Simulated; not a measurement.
# Neighbours in LuSe, shell by shell

LuSe in the cubic space group Fm3̄m; a = 5.550 Å. Cell and atoms were relaxed with PBEsol.

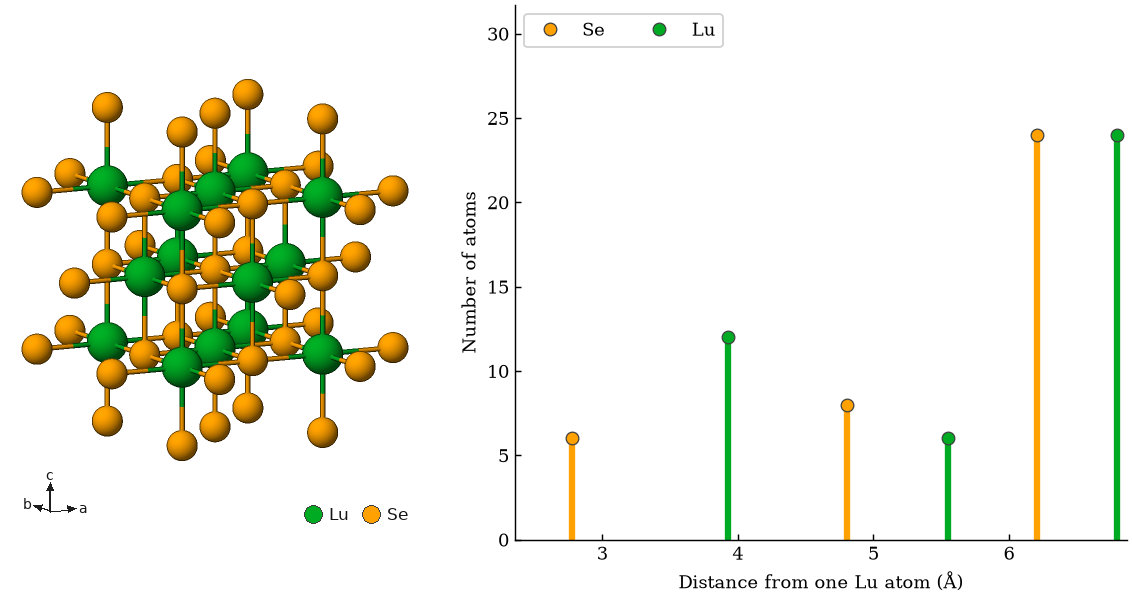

Counting outward from one Lu, the atoms come in shells: 6 Se at 2.78 Å, 12 Lu at 3.92 Å, 8 Se at 4.81 Å and 6 Lu at 5.55 Å. These are the distances at which a pair distribution function of the crystal peaks. The nearest other Lu atoms lie 3.92 Å away, 1.41 times as far as the first shell.

| distance (Å) | element | atoms |
| --- | --- | --- |
| 2.775 | Se | 6 |
| 3.925 | Lu | 12 |
| 4.807 | Se | 8 |
| 5.550 | Lu | 6 |
| 6.206 | Se | 24 |
| 6.798 | Lu | 24 |

The structure is taken as given: this run doesn't tell whether it is the form that the compound takes at room conditions.

Measured cost: 28 s on 1 thread of Arm Neoverse V1, shared host (cell relaxation, PBEsol, LuSe, 2 atoms, k-mesh 12×12×12, cutoff 420 eV).
